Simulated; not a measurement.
# Sharvin conductance of Ta (Im-3m), part 2 of 2

Is Ta (Im-3m) a good ballistic conductor?

unnamed code; unnamed-code plane-wave DFT, PBE, JTH PAW files; ballistic transport by layer matching (Landauer), zero bias.

So far, lead conductance per cell (G₀): step 3 (current along the normal of (100)) 2.51.

### 4. Current along the normal of (110)

The cell is set up so that its first two vectors span the (110) plane. A perfect crystal passes every channel, so the count of right-moving states at the Fermi level is the result.

This run holds the same structure in another cell (a 3.303 → 2.860 Å, b 3.303 → 2.860 Å, c 3.303 → 4.671 Å, γ 90.0 → 109.5°).

Contents of input.yaml:

```yaml
crystal:
  lattice:
    - [2.8601008575, 0.0, 0.0]
    - [-0.9533669525, 2.6965289483, 0.0]
    - [0.0, 0.0, 4.6705251426]
  atoms:
    - { symbol: Ta, position: [0.0, 0.0, 0.0] }
    - { symbol: Ta, position: [0.5, 0.5, 0.5] }
hamiltonian:
  xc: pbe
  pseudopotentials: { kind: paw, source: jth }
scf:
  occupations: { method: fermi_dirac, width: 0.1 }
kpoints:
  mp_grid: { grid: [15, 15, 9] }
output:
  transmission:
    leads: [[0, 0]]
    kmesh: [30, 30]
    e_range: [-0.27, 0.27]
    de: 0.036
```

On the command line:

```console
$ dft run input.yaml --threads 2 --pin off --max-ram 4096MiB --backend cpu --events-out ev --progress --plain --runs-dir out
```

Numbers of over 12 decimals in the logs are rounded to 6 here.

Output:

```text
[...]
Crystal: 2 atoms, lattice volume = 36.021 Å³
Basis set: ecut = 1290 eV, 3783 PW (Γ)
Bands: 17, of which v1, the nominal top of the filled ones, is band 13 counted from 1 (12 counted from 0)
Symmetry: 16 space group operations
[...]
k-points: 320 of 2025
[...]
SCF iter   1: F=—  HF=-19786.396184 eV  |F-HF|=—  |Δ(HF+E_count)|=         —  Δρ=4.19e-2  dr2=7.04e-1  ethr=3.10e-3  ⟨swp⟩=5.1  Hψ=28425  notcnv=0
[...]
SCF iter   6: F=-19786.138311 eV  HF=-19786.138311 eV  |F-HF|=3.86e-10  |Δ(HF+E_count)|=   1.66e-9  Δρ=2.49e-6  dr2=1.32e-9  ethr=1.52e-10  ⟨swp⟩=1.3  Hψ=17861  notcnv=0
[...]
SCF 1 converged in 6 iterations: F = -19786.138311 eV  dr2 = 1.32e-9
[...]
transmission: 275 of 2651 steps passed
transmission: 539 of 2651 steps passed
[...]
transmission: 2651 of 2651 steps passed
SCF converged after 6 iterations
Free energy (F): -19786.138311 eV
[...]
Internal energy: -19786.050811 eV  (E = F + TS)
E sigma→0 (E₀):  -19786.094561 eV
Entropy (-TS):   -0.087500 eV (-43.750 meV/atom)
Fermi energy:    18.319030 eV
[...]
--- Band table (eV; the first three rows and the last of 320) ---
  k-point 0: bands = [... 9 lower, 13.9306, 16.7692, 19.0475, 19.0481, 19.0488, 19.8840, 22.2042, 22.3219]
  k-point 1: bands = [... 9 lower, 13.9236, 16.8232, 18.9567, 19.0224, 19.1839, 19.5424, 22.1717, 22.2603]
  k-point 2: bands = [... 9 lower, 13.8535, 16.9822, 18.7066, 18.8531, 18.9138, 19.5854, 21.8574, 22.2541]
  k-point 319: bands = [... 9 lower, 15.3755, 16.0165, 16.7858, 18.9062, 20.0046, 20.0240, 20.3262, 25.3442]
--- Transmission ---
  basis      : 213 plane waves across, 11 finite elements along
  points     : 241, standing for a mesh of 30 x 30
[...]
crystal 0  : Ta2, at the sites [0, 0], period 4.6705 Å: whole cells are its period
[...]
filled         : 20.9 meV over the level at which it is neutral
    channels       : 1.727778e0 a spin
[...]
slowest decay  : 0.0386 /Å at (-0.3667, 0.0667)
```

It took 23 min on 2 threads of Intel Xeon Platinum 8559C (Emerald Rapids), shared host; peak memory 1 GiB; 43 min of CPU time.

This step gave:

| Quantity | Value |
| --- | --- |
| free energy | -19786.1383 eV |
| energy at zero smearing | -19786.0946 eV |
| cell area | 7.712 Å² |
| ballistic conductance of the lead | 1.74e15 S/m² |
| estimated errors of the lead's conductance | 0, 3.7, 1.5 % (band edges, k-mesh, distance from neutral) |
| lead conductance per cell | 1.730 G₀ |

Per spin. Open channels, zone mean, lead against energy, zero at the Fermi level:

| energy (eV) | open channels, zone mean, lead |
| --- | --- |
| -0.270 | 2.07 |
| -0.234 | 2.04 |
| -0.198 | 1.99 |
| -0.162 | 1.94 |
| -0.126 | 1.84 |
| -0.090 | 1.82 |
| -0.054 | 1.79 |
| -0.018 | 1.76 |
| 0.018 | 1.73 |
| 0.054 | 1.64 |
| 0.090 | 1.60 |
| 0.126 | 1.54 |
| 0.162 | 1.53 |
| 0.198 | 1.49 |
| 0.234 | 1.44 |
| 0.270 | 1.38 |

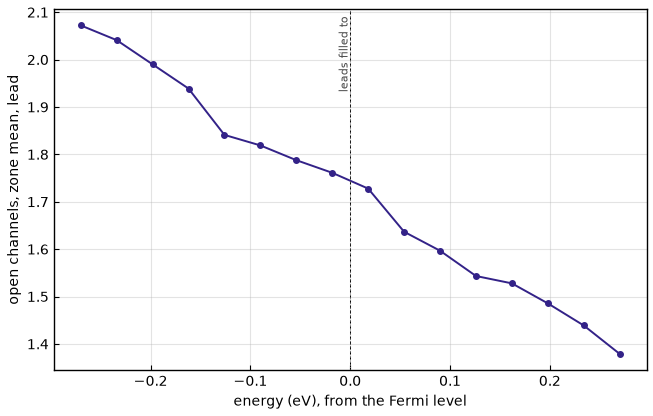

Open channels, zone mean, lead, plotted against energy.

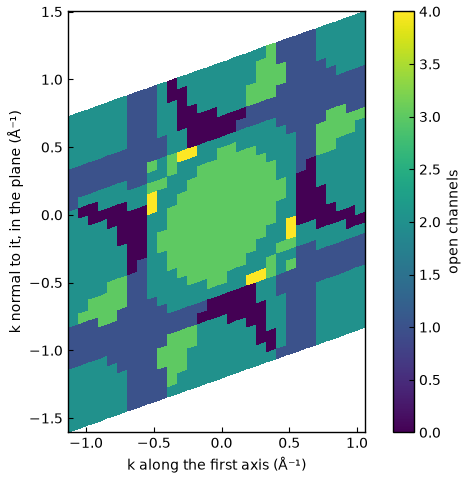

Open channels over k1 and k2. At -0.0180 eV from the Fermi level (the log's summary may quote the solved energy on the other side of it).

K parallel (0, 0); listed up to 1.5 Å⁻¹. Im kz of the slowest decaying states against energy, zero at the Fermi level:

| energy (eV) | decay 1 (Å⁻¹) | decay 2 (Å⁻¹) | decay 3 (Å⁻¹) | decay 4 (Å⁻¹) |
| --- | --- | --- | --- | --- |
| -0.270 | 0.105 | 0.402 | 0.797 | 1.18 |
| -0.234 | 0.0839 | 0.395 | 0.789 | 1.18 |
| -0.198 | 0.0551 | 0.388 | 0.781 | 1.18 |
| -0.162 | 0.380 | 0.772 | 1.17 | - |
| -0.126 | 0.373 | 0.764 | 1.17 | - |
| -0.090 | 0.365 | 0.755 | 1.17 | - |
| -0.054 | 0.357 | 0.746 | 1.16 | - |
| -0.018 | 0.349 | 0.737 | 1.16 | - |
| 0.018 | 0.340 | 0.728 | 1.16 | - |
| 0.054 | 0.332 | 0.718 | 1.15 | - |
| 0.090 | 0.323 | 0.709 | 1.15 | - |
| 0.126 | 0.314 | 0.699 | 1.15 | - |
| 0.162 | 0.304 | 0.688 | 1.14 | - |
| 0.198 | 0.295 | 0.678 | 1.14 | - |
| 0.234 | 0.285 | 0.667 | 1.14 | - |
| 0.270 | 0.274 | 0.655 | 1.13 | - |

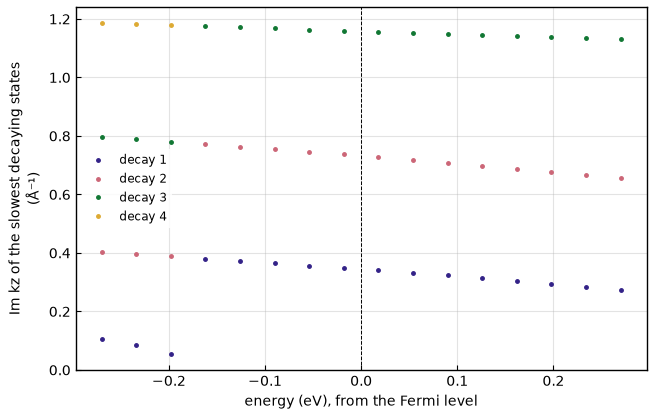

Im kz of the slowest decaying states against energy.

The ballistic conductance of the lead is 1.7e15 S/m², 2.6 % under the 1.8e15 S/m² of the last finished run, within the error estimates, leads' steps apart, of 2.9 and 3.7 %.

### 5. Current along the normal of (111)

System of this step: Ta. It takes space group Im-3m (No. 229, cubic). The conventional cell has a = 3.303 Å, b = 3.303 Å, c = 3.303 Å, α = 90.00°, β = 90.00°, γ = 90.00°. Ta has 8 Ta at 2.86 Å nearest. built on the (1 1 1) plane.

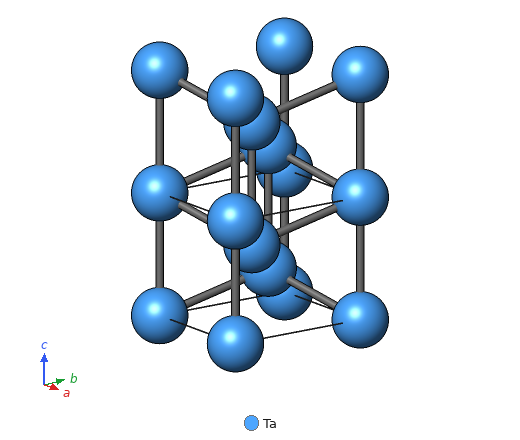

The cell of this step (tantalum blue). 1×1×2 cells are drawn. Some periodic images of atoms are drawn too.

input.yaml, the sections that differ from step 4:

```yaml
crystal:
  lattice:
    - [4.6705251426, 0.0, 0.0]
    - [-2.3352625713, 4.0447934225, 0.0]
    - [0.0, 0.0, 2.8601008575]
  atoms:
    - { symbol: Ta, position: [0.0, 0.0, 0.0] }
    - { symbol: Ta, position: [0.3333333333, 0.6666666667, 0.3333333333] }
    - { symbol: Ta, position: [0.6666666667, 0.3333333333, 0.6666666667] }
kpoints:
  mp_grid: { grid: [10, 10, 14] }
output:
  transmission:
    leads: [[0, 0]]
    kmesh: [20, 20]
    e_range: [-0.27, 0.27]
    de: 0.036
# hamiltonian, scf: as in step 4
```

Output:

```text
Warning: <dir> the checks of this Ta dataset prove no rule for summing its radial tables, as where they were carried onto another mesh than they were made on, and Gregory's rule is taken, under which a leading mesh point left out moves its sums only by what lay on the interval it spanned. That does not make them correct, and they differ from Quantum ESPRESSO's on this file; a re-export a fraction of a mesh step off can move them. hamiltonian.pseudopotentials.radial_quadrature: simpson_from_first_knot sums it by `pw.x`'s rule; on a PAW file no value gives `pw.x`'s numbers. What more to know: hamiltonian.pseudopotentials.radial_quadrature, in the input reference
Warning: basis.ecutrho_ratio 4 (ecutrho = 5160 eV, dense FFT grid 60×60×36): the grid does not resolve the core-correction charge of Ta (measure 0.11 e/Å^2.5); warned from 0.08. The energy and each atom's force then go with where the atoms sit on the grid: [figures from the program's tests cut] If this deck is also warned that a cutoff or its ratio is below what is recommended, mend that before anything below. First try basis.xc_grid, which is 1 on this run (the dense grid itself), where it is not refused (2, then 3). Above 1 the core-correction charge is laid on the exchange–correlation grid, and this warning is never given, whether or not the level is enough: [rest of the remark cut]
Engine: dft, x86_64-unknown-linux-gnu
Pseudopotentials: kind: paw
Pseudopotential: Ta, paw, valence charge 13, recommended cutoff 1290 eV (normal), Ta.paw
Functional definition: PBE
  parameter kappa = 0.804
  parameter beta = 0.066725
  exchange = pbe_x(kappa = kappa, mu = beta*pi^2/3)
  correlation = pbe_c(beta = beta)
Crystal: 3 atoms, lattice volume = 54.031 Å³
Basis set: ecut = 1290 eV, 5627 PW (Γ)
Bands: 24, of which v1, the nominal top of the filled ones, is band 20 counted from 1 (19 counted from 0)
Symmetry: 36 space group operations
Space group: Im-3m (ITA 229), of the structure as read, at distance tolerance 3.8e-5 Å
k-points: 160 of 1400
Non-local potential: Ta, projectors of the file, l = 0: 2, l = 1: 2, l = 2: 2
PAW form: soft (Blöchl's): semilocal exchange-correlation on the pseudo side does not see the compensation charge
PAW one-centre angular grid: Ta, 590 points (default); XC on 126 of its mesh's 976 points in the sphere
Initial density: superposition of atomic densities (chi_scale 0.1, normalization cell)
Initial wavefunctions: pseudopotential atomic-orbital guess
Functional: x = pbe(κ = 0.804, μ = 0.219515), c = pbe(β = 0.066725)
SCF iter   1: F=—  HF=-29679.597140 eV  |F-HF|=—  |Δ(HF+E_count)|=         —  Δρ=4.18e-2  dr2=1.05e0  ethr=3.10e-3  ⟨swp⟩=5.1  Hψ=17466  notcnv=0
preconditioner: auto → none  [metal: Δε(μ)=0.004 eV  Ē_g=4.571 eV  σ=0.100 eV  W_gap=0.01  n_scr=8 (ndim 8)  ℏωp=19.6 eV  f_vac=0.000  D(μ)=3.65/eV (n_scr^D=44)  sad-step TF]
SCF iter   2: F=—  HF=-29679.356839 eV  |F-HF|=—  |Δ(HF+E_count)|=   2.40e-1  Δρ=2.71e-2  dr2=4.34e-1  ethr=2.69e-3  ⟨swp⟩=2.0  Hψ=5660  notcnv=0
SCF iter   3: F=—  HF=-29679.210235 eV  |F-HF|=—  |Δ(HF+E_count)|=   1.47e-1  Δρ=1.60e-3  dr2=1.01e-3  ethr=1.11e-3  ⟨swp⟩=2.7  Hψ=7185  notcnv=0
SCF iter   4: F=—  HF=-29679.211560 eV  |F-HF|=—  |Δ(HF+E_count)|=   1.33e-3  Δρ=3.67e-4  dr2=8.75e-5  ethr=2.59e-6  ⟨swp⟩=2.0  Hψ=7060  notcnv=0
SCF iter   5: F=—  HF=-29679.211497 eV  |F-HF|=—  |Δ(HF+E_count)|=   6.32e-5  Δρ=2.68e-5  dr2=4.00e-7  ethr=2.24e-7  ⟨swp⟩=2.0  Hψ=6245  notcnv=0
SCF iter   6: F=-29679.211497 eV  HF=-29679.211497 eV  |F-HF|=2.12e-9  |Δ(HF+E_count)|=   1.16e-7  Δρ=3.10e-6  dr2=4.33e-9  ethr=2.56e-10  ⟨swp⟩=4.2  Hψ=14114  notcnv=0
SCF 1 converged in 6 iterations: F = -29679.211497 eV  dr2 = 4.33e-9
[...]
transmission: 35 of 308 steps passed
transmission: 63 of 308 steps passed
WARN: the run was ended behind the SCF: a stop after 91 completed steps of the transmission. The result of record stands; what else was asked for is given out only as far as it was finished by then, or is formed of that. The run will not end as completed
SCF converged after 6 iterations
Free energy (F): -29679.211497 eV
Harris-Foulkes:  -29679.211497 eV  (|F-HF|=2.12e-9)
Internal energy: -29679.085145 eV  (E = F + TS)
E sigma→0 (E₀):  -29679.148321 eV
Entropy (-TS):   -0.126352 eV (-42.117 meV/atom)
Fermi energy:    18.322967 eV
--- Per-component energies (eV) ---
  E_band       = -324.121220
  E_kinetic    = 490.806158
  E_local      = 71.638283  (includes V_loc(G=0)·N_el)
  E_nonlocal   = -1053.092347
  E_hartree    = 637.545071
  E_xc         = -666.755637
  E_vxc        = -327.942744  (∫ρ·V_xc dr)
  E_paw        = -25136.792688  (= ΣΔE_a)
  E_vpaw       = -780.623963  (= ΣTr[D̂ρ^β])
  E_aug_tail   = 0.000344  (compensation charges beyond the density's cutoff)
  E_ewald      = -4022.434330
  E_smearing   = -0.126352  (= −TS)
  E_closure    = -0.000000  (closes the sum)
  Σ components = -29679.211497   (vs F -29679.211497, Δ=0.00e0)
--- Band table (eV; the first three rows and the last of 160) ---
  k-point 0: bands = [... 16 lower, 17.2794, 17.2794, 17.2794, 19.0477, 19.0485, 19.0485, 22.3220, 22.3220]
  k-point 1: bands = [... 16 lower, 16.9636, 17.3884, 17.3884, 18.9704, 18.9704, 19.2228, 22.2413, 22.2413]
  k-point 2: bands = [... 16 lower, 17.0524, 17.3286, 17.3286, 18.7262, 18.7262, 19.7477, 22.0945, 22.0945]
  k-point 159: bands = [... 16 lower, 17.7216, 17.7216, 17.9782, 17.9782, 18.5010, 20.0403, 20.6014, 20.6014]
Error: SIGTERM received: cancelled by the caller after 91 completed steps of the transmission, in an analysis behind the self-consistent cycle: that cycle's result was reported, and what else the deck asks for behind it is given out only as far as it was finished by then, or is formed of that: a resume of the run directory makes the rest
```

Elapsed: 11 min, on 2 threads; peak memory 1.8 GiB.

The run was cut off at the time limit after its SCF cycle had converged; no result of it is taken.

The program's message: “Error: SIGTERM received: cancelled by the caller after 91 completed steps of the transmission, in an analysis behind the self-consistent cycle: that cycle's result was reported, and what else the deck …”

### 6. Figures of merit

This step: unnamed-code plane-wave DFT, PBE, JTH PAW files; ballistic transport by layer matching (Landauer), zero bias; Drude sums at 300 K from the states by energy (unnamed code).

This step gave:

| Quantity | Value |
| --- | --- |
| neutral level | -0.01988 eV from the run's Fermi level |
| DOS at the Fermi level | 1.286 states/eV a cell |
| DOS at the Fermi level per atom | 1.286 states/eV an atom |
| plasma energies | 8.862, 8.862, 8.862 eV |
| r.m.s. Fermi speed | 648678 m/s |
| resistivity × relaxation time, principal values | 6.23e-22, 6.23e-22, 6.23e-22 Ω m s |
| resistivity × relaxation time | 6.23e-22 Ω m s |

Conductivity over relaxation time, 300 K, Cartesian axes of the cell (S/(m s)):

```
1605009999999999934464                  -2855                   2855
                 -2855 1605009999999999934464                   2855
                  2855                   2855 1605009999999999934464
```

The density of states, thermal kernel of 300 K has structure finer than the step of the table below, so its rows give means over 0.25 eV, whole bins alone (the curve runs from -1.5 to 1.5 eV). Peaks (eV: height): -1.400: 2.48, -0.300: 2.05.

The density of states, thermal kernel of 300 K by energy, zero at the neutral level; means over each step:

| energy (eV) | density of states, thermal kernel of 300 K (states/eV a cell) |
| --- | --- |
| -1.25 | 1.87 |
| -1.00 | 1.37 |
| -0.75 | 1.35 |
| -0.50 | 1.53 |
| -0.25 | 1.86 |
| 0.00 | 1.31 |
| 0.25 | 1.000 |
| 0.50 | 0.812 |
| 0.75 | 0.491 |
| 1.00 | 0.333 |
| 1.25 | 0.310 |

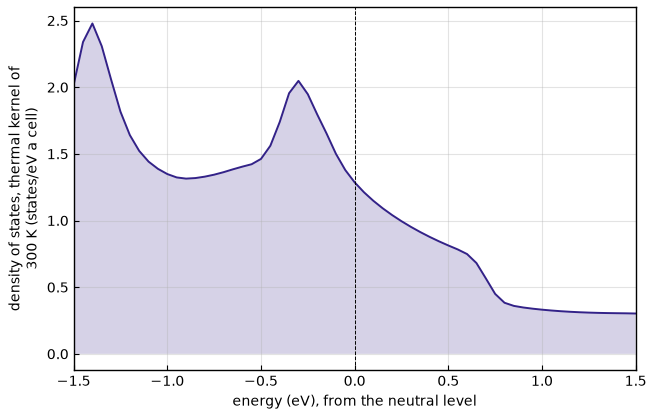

Density of states, thermal kernel of 300 K against energy.

The squared plasma energy, xx = yy = zz by chemical potential, zero at the neutral level:

| chemical potential (eV) | squared plasma energy, xx = yy = zz (eV²) |
| --- | --- |
| -1.50 | 33.1 |
| -1.25 | 45.3 |
| -1.00 | 50.8 |
| -0.75 | 56.3 |
| -0.50 | 57.9 |
| -0.25 | 78.5 |
| 0.00 | 78.5 |
| 0.25 | 70.3 |
| 0.50 | 58.2 |
| 0.75 | 44.7 |
| 1.00 | 38.7 |
| 1.25 | 36.2 |
| 1.50 | 36.9 |

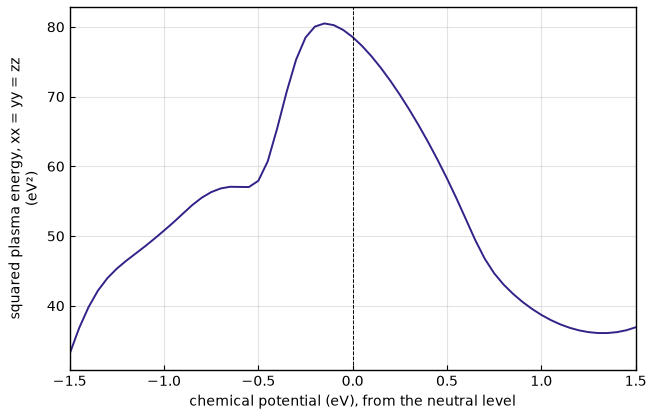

Squared plasma energy, xx = yy = zz, plotted against chemical potential.

The last column is rho x lambda for a spherical Fermi surface alone. Sharvin, by row:

| run | G per area (S/m²) | 0.75 / (G per area) (Ω m²) |
| --- | --- | --- |
| hkl100 | 1.78e15 | 4.20e-16 |
| hkl110 | 1.74e15 | 4.32e-16 |

### 7. Outcome

| Property | Result |
| --- | --- |
| Sharvin conductance along the normal of (100) | 1.8e15 S/m² |
| Sharvin conductance along the normal of (110) | 1.7e15 S/m² |
| DOS at the Fermi level per atom | 1.29 states/eV an atom |
| r.m.s. Fermi speed | 6.5e5 m/s |
| resistivity × relaxation time | 6.2e-22 Ω m s |

**Reading.** Ta (Im-3m) conducts ballistically at 1.7 to 1.8×10¹⁵ S/m², above copper's free-electron value, G0 k_F²/4π = 1.14×10¹⁵ S/m² for k_F = 1.36 Å⁻¹. The mean over these directions is 1.8×10¹⁵ S/m²; for a spherical Fermi surface 3/(4 G/A) would give ρλ = 4.3×10⁻¹⁶ Ω m², and narrow wires want a small ρλ. The best direction conducts 2.7 % more than the worst; with an error estimate of up to 3.7 % on each value, that isn't resolved. This Fermi surface has several sheets, so the spherical formula is a guide alone. Not obtained: the (111) direction, whose run ended before the conductance. With the measured resistivity, 13.5 µΩ cm at 300 K (CRC Handbook of Chemistry and Physics, 84th ed., 2003, Electrical Resistivity of Pure Metals), ρτ gives a relaxation time of 4.6 fs and a mean free path near 3.0 nm. A ballistic conductance counts channels; it says nothing of how often electrons scatter. Spin-orbit coupling is left out, which matters for Ta.

[Logs are printed without paths, hosts, clocks, repeated set-up lines and the standing remarks that a program may print on its own settings, such as how far it seeks lower states.]

[Hosts, paths, dates, database ids (printed as entryN), source tags and the programs' standing remarks are cut or masked in the printed files.]
